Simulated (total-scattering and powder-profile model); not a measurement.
# Reading crystallite size from peak widths: CaZn₂P₂

CaZn₂P₂ in the trigonal space group P3̄m1; a = 4.038 Å and c = 6.836 Å. The lines were simulated for Co Kα₁ and Kα₂ radiation with everything equal but the crystallites: large ones, ones of 50 nm and 20 nm, and ones with a microstrain of 0.4 %. The left panel shows the shape that the simulation gives one line, without its neighbours; the right one shows the widths of all lines. All widths are those of the Kα₁ line alone; the Kα₂ line beside it widens the peak that is measured.

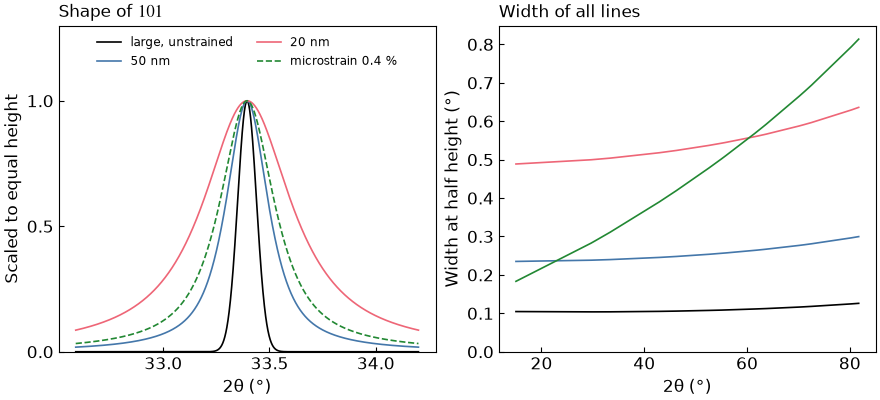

(101) at 33.4° is 0.104° wide for large, unstrained crystallites, which is the instrument's share, and 0.504° for crystallites of 20 nm. Scherrer's formula D = 0.9λ/(β cos θ), with the difference of 0.400° as β, gives 24 nm against the 20 nm put in; the two widths don't simply add, since the instrument's part is Gaussian and that of the size Lorentzian. Microstrain, a spread of the lattice constants, broadens lines by 4ε tan θ and so acts most at high angles (0.183° to 0.814° wide over this range at 0.4 %), while the size broadens them by 1/cos θ, nearly evenly at low angles. That difference tells the two apart.
